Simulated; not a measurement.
# Phonons of KBr

KBr (space group Fm3̄m, No. 225); a = 6.372 Å. Frequencies computed with LDA from displaced atoms in supercells that cover a 6 × 6 × 6 mesh of wavevectors (a plane-wave cutoff of 420 eV and 6 × 6 × 6 k-points for the unit cell), at the computed lattice constants. The density of states beside it is slightly smoothed.

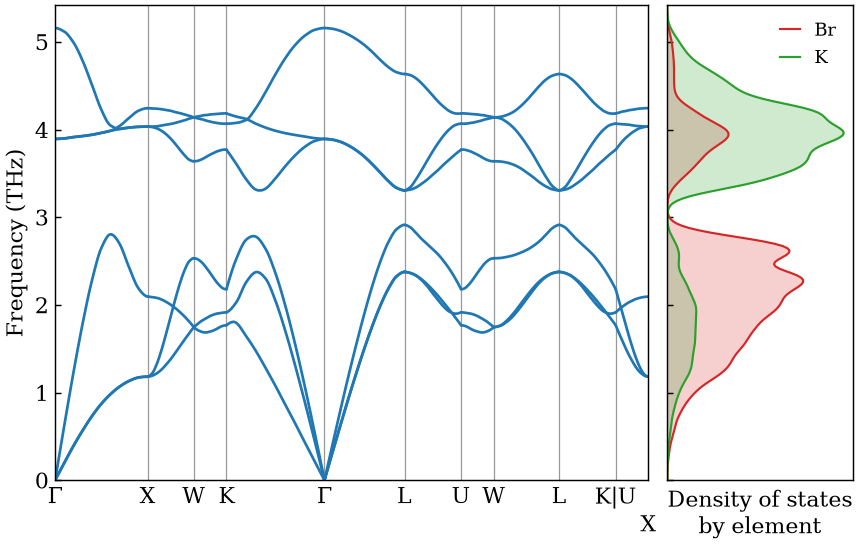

On the lines shown the spectrum ends at 5.16 THz, at Γ. Between 2.91 and 3.31 THz there are no modes; this gap parts the acoustic from the optical branches on these lines. The slopes of the acoustic branches next to Γ give speeds of sound towards X of 1.3 km/s for the two transverse waves and 4.0 km/s for the longitudinal one. At 300 K the thermal energy kT corresponds to 6.25 THz; the harmonic heat capacity then reaches 98 % of the classical 3R per mole of atoms. The zero-point energy comes to 18.4 meV per atom. The LO–TO splitting is included. It puts the highest mode at Γ, approached from X, at 5.16 THz; without it all modes there would lie at 3.89 THz or below.

Cost of the run (finite-displacement phonons and thermal conductivity, LDA, KBr, 2 atoms in the unit cell, k-mesh 6×6×6, cutoff 420 eV, q-mesh 6×6×6, third-order supercell 3×3×3, dense mesh 17×17×17): 52 s of wall time on 1 × NVIDIA GB200 with 18 threads of Arm Neoverse V2, shared host.
